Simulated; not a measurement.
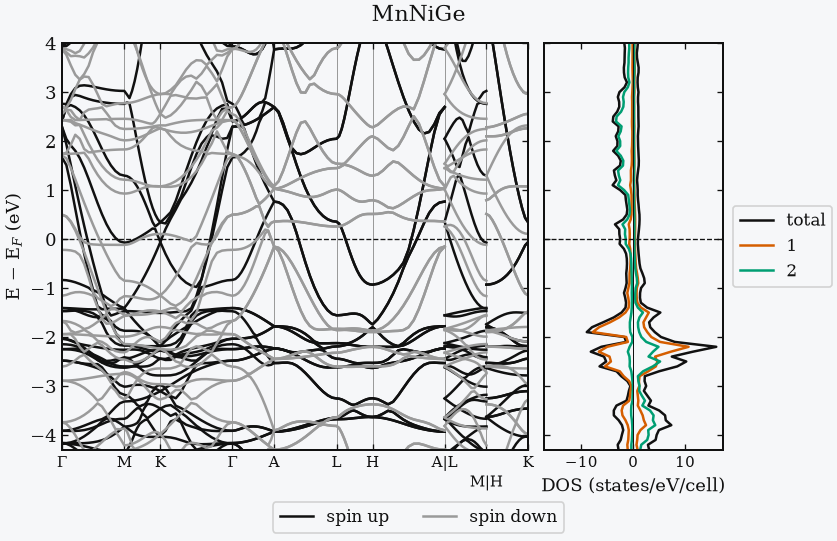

Band structure and density of states. Energies are counted from the Fermi level. The partial curves are projected on Löwdin-orthogonalised atomic shells. Spin-down states are drawn negative.

System: MnNiGe, space group P6_3/mmc, 6 atoms in the cell.

Method: DFT r2SCAN, scalar-relativistic, plane waves, PAW, spin-polarised, 12×12×8 k mesh, 500 eV cutoff, Gaussian smearing of 0.1 eV.

Question: Assign each number in the legend. The candidates: Mn, Ni.

Answer: 1 is Ni; 2 is Mn.

Question: Metal, semiconductor or insulator?

Answer: A metal: 4 spin-up and 5 spin-down bands cross the Fermi level along this path.

The run may have settled in a state above the lowest, so this need not be the ground state.

Run time: a run of the r2SCAN single point behind this (6 atoms in its input) took 19 min of wall time on one thread of Arm Neoverse V2, with a peak memory of 1.5 GiB. The host was shared with other jobs. The program was a development build.
